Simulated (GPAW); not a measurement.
# TiC: optical spectrum from first principles, part 2 of 2

Aim: the dielectric function of TiC, and the optical constants that follow from it. The cell comes from an older database entry, whose edges can differ from later determinations, mostly by under a per cent.

GPAW 26.7.0; DFT, LDA, plane-wave PAW (GPAW data sets), scalar-relativistic, RPA, optical limit.

So far. Step 2 (Ground state): There are states at the Fermi level within the smearing, so the occupations stay smeared and the carriers get a Drude term.

The database entry behind the starting cell differs from later determinations by our own check (0.1 to 0.3 % short, probably kX units), so it need not match the best structure at ambient conditions.

## (4) Dielectric function, RPA (continued)

Table of Im ε, E ∥ x by photon energy; read off at these points:

| photon energy (eV) | Im ε, E ∥ x |
| --- | --- |
| 2.0 | 16.2 |
| 2.7 | 16.2 |
| 4.0 | 11.5 |
| 6.0 | 7.63 |
| 6.9 | 9.33 |
| 8.0 | 4.54 |
| 10.0 | 2.66 |
| 12.0 | 1.53 |
| 14.0 | 2.28 |
| 16.0 | 1.48 |
| 18.0 | 1.13 |
| 20.0 | 1.15 |
| 22.0 | 0.483 |
| 24.0 | 0.428 |
| 26.0 | 0.272 |

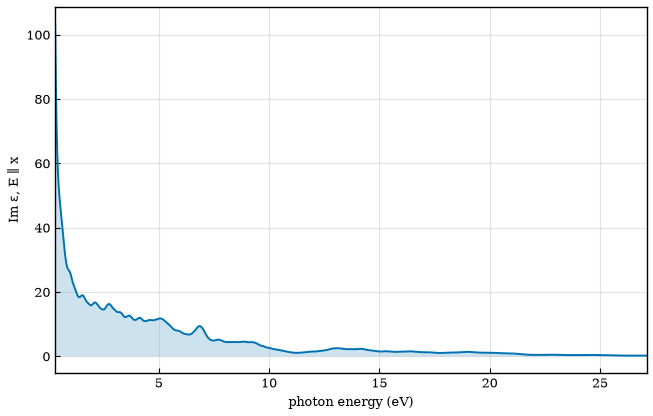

Im ε, E ∥ x against photon energy.

The Re ε, E ∥ x by photon energy:

| photon energy (eV) | Re ε, E ∥ x |
| --- | --- |
| 2.5 | 6.10 |
| 5.0 | 0.593 |
| 7.5 | -2.28 |
| 10.0 | -2.33 |
| 12.5 | 0.456 |
| 15.0 | -0.481 |
| 17.5 | -0.261 |
| 20.0 | -0.216 |
| 22.5 | 0.0241 |
| 25.0 | 0.178 |

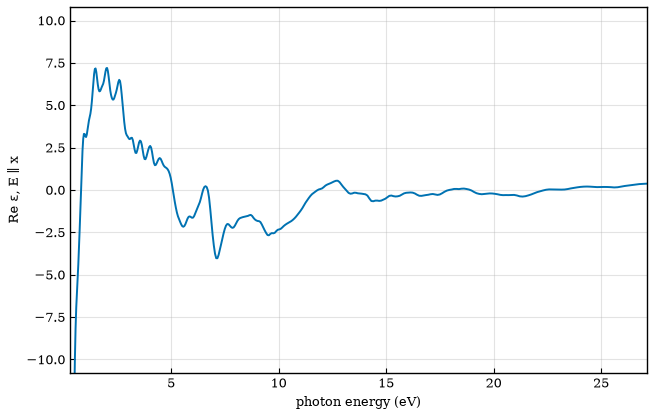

Re ε, E ∥ x, plotted against photon energy. Below 1 eV the curve runs off the scale.

The loss function −Im 1/ε at q → 0, E ∥ x has structure finer than the step of the table below, so its rows give means over 2 eV, whole bins alone (the curve runs from 0.305 to 27.1 eV). Peaks (eV: height): 11.5: 0.767, 23.6: 2.25, 25.8: 2.50.

Table of loss function −Im 1/ε at q → 0, E ∥ x by energy loss; means over each step:

| energy loss (eV) | loss function −Im 1/ε at q → 0, E ∥ x |
| --- | --- |
| 2 | 0.0527 |
| 4 | 0.0809 |
| 6 | 0.114 |
| 8 | 0.172 |
| 10 | 0.232 |
| 12 | 0.583 |
| 14 | 0.447 |
| 16 | 0.646 |
| 18 | 0.810 |
| 20 | 0.844 |
| 22 | 1.61 |
| 24 | 2.00 |
| 26 | 1.93 |

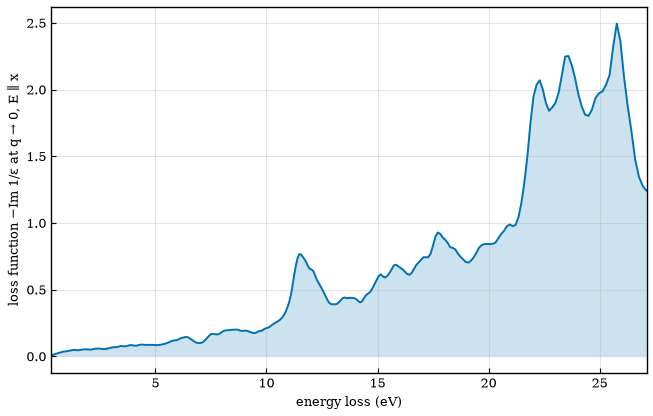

Loss function −Im 1/ε at q → 0, E ∥ x against energy loss.

Refractive index n and extinction k against photon energy:

| photon energy (eV) | n | k |
| --- | --- | --- |
| 2 | 3.53 | 2.30 |
| 4 | 2.68 | 2.15 |
| 6 | 1.76 | 2.17 |
| 8 | 1.22 | 1.87 |
| 10 | 0.777 | 1.71 |
| 12 | 0.898 | 0.849 |
| 14 | 1.01 | 1.13 |
| 16 | 0.817 | 0.907 |
| 18 | 0.759 | 0.747 |
| 20 | 0.689 | 0.831 |
| 22 | 0.427 | 0.565 |
| 24 | 0.565 | 0.378 |
| 26 | 0.530 | 0.257 |

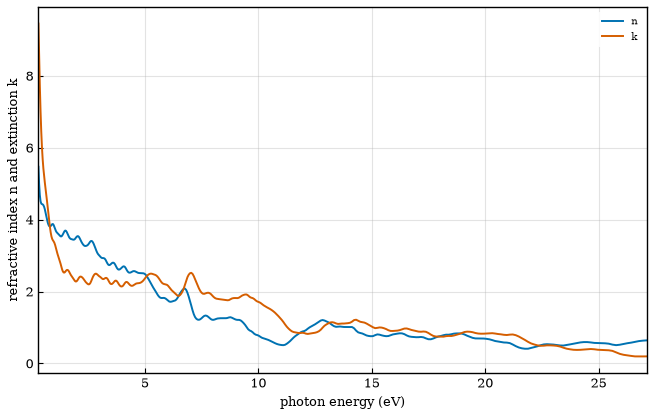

Refractive index n and extinction k against photon energy.

Values under 1 per cm are given as 1. Table of absorption coefficient, E ∥ x by photon energy:

| photon energy (eV) | absorption coefficient, E ∥ x (1/cm) |
| --- | --- |
| 1.99 | 4.6e5 |
| 3.98 | 8.6e5 |
| 6.02 | 1.3e6 |
| 8.03 | 1.5e6 |
| 10.03 | 1.7e6 |
| 12.02 | 1.0e6 |
| 14.04 | 1.6e6 |
| 16.03 | 1.5e6 |
| 18.05 | 1.4e6 |
| 20.06 | 1.7e6 |
| 22.02 | 1.2e6 |
| 24.04 | 9.2e5 |
| 25.94 | 7.0e5 |

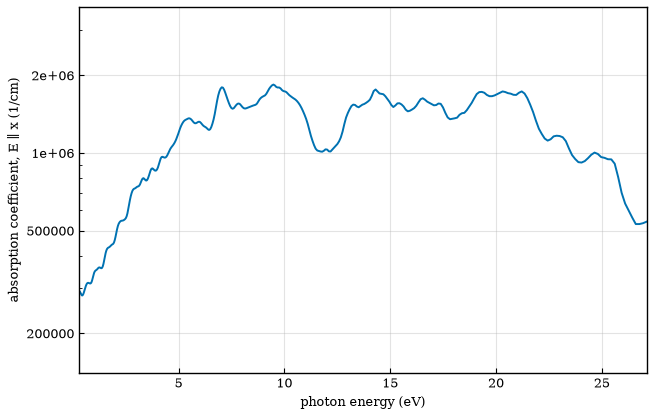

Absorption coefficient, E ∥ x against photon energy.

Optical constants at common wavelengths, from n + ik = √ε:

| wavelength (nm) | n | k | R (%) | 1/α |
| --- | --- | --- | --- | --- |
| 1550 | 3.81 | 3.860 | 59.9 | 32 nm |
| 1064 | 3.62 | 3.010 | 52.4 | 28 nm |
| 800 | 3.66 | 2.597 | 48.6 | 25 nm |
| 532 | 3.28 | 2.317 | 44.6 | 18 nm |
| 450 | 3.31 | 2.461 | 46.2 | 15 nm |
| 365 | 2.74 | 2.303 | 43.2 | 13 nm |
| 308 | 2.69 | 2.158 | 41.1 | 11 nm |

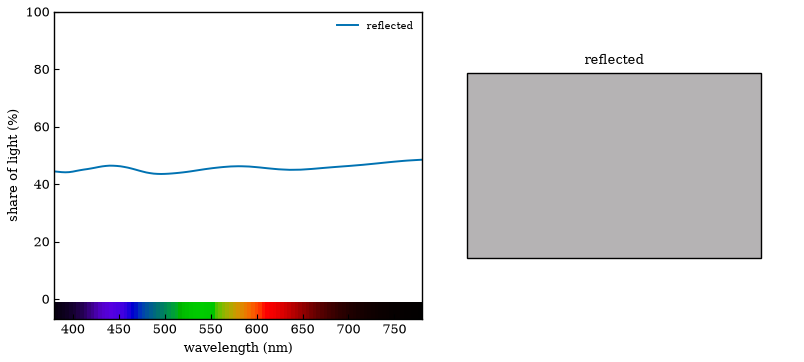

Light reflected across the visible range, with the colour that it makes of daylight (sRGB).

A polished face would reflect 45 % of daylight and look light grey (CIE x = 0.314, y = 0.327 under D65).

## (5) Outcome

* main peak of the optical conductivity above 1 eV, first axis: 6.87 eV

In words: At this level (LDA, RPA) TiC is a metal; it reflects 45 % at 550 nm. A polished face would reflect 45 % of daylight and look light grey (CIE x = 0.314, y = 0.327 under D65). The carriers' damping of 0.1 eV is typed, not computed; it shapes the response at the lowest energies. The sum runs over mesh points, so small or evenly spaced maxima can still be ripples of the mesh. The curves end at 27 eV, about where the summed bands run out. In this version of GPAW the matrix elements of the optical limit are incomplete, which can lower ε − 1 by up to a tenth where first-row anions or d states rule, and shift it by more in d metals. GPAW's carrier term has the form −ωp²/(ω + i·rate)², which damps like twice the rate and fails at low energy, so the curves leave the lowest energies out.

Measured cost of the runs behind these results (GPAW, LDA, TiC, 2 atoms, cutoff 500 eV), all on 1 thread of Arm Neoverse N1, shared host:

| run | k-mesh | local-field cutoff | wall time |
| --- | --- | --- | --- |
| SCF | 9×9×9 | – | 9.8 s |
| states at fixed density | 24×24×24 | – | 1.8 min |
| dielectric function | 24×24×24 | 50 eV | 30 s |

Each time is that of one step. Some steps read the files of earlier runs, which need not all be listed here.

[Hosts, paths, dates, database ids (printed as entryN), source tags and the programs' standing remarks are cut or masked in the printed files.]
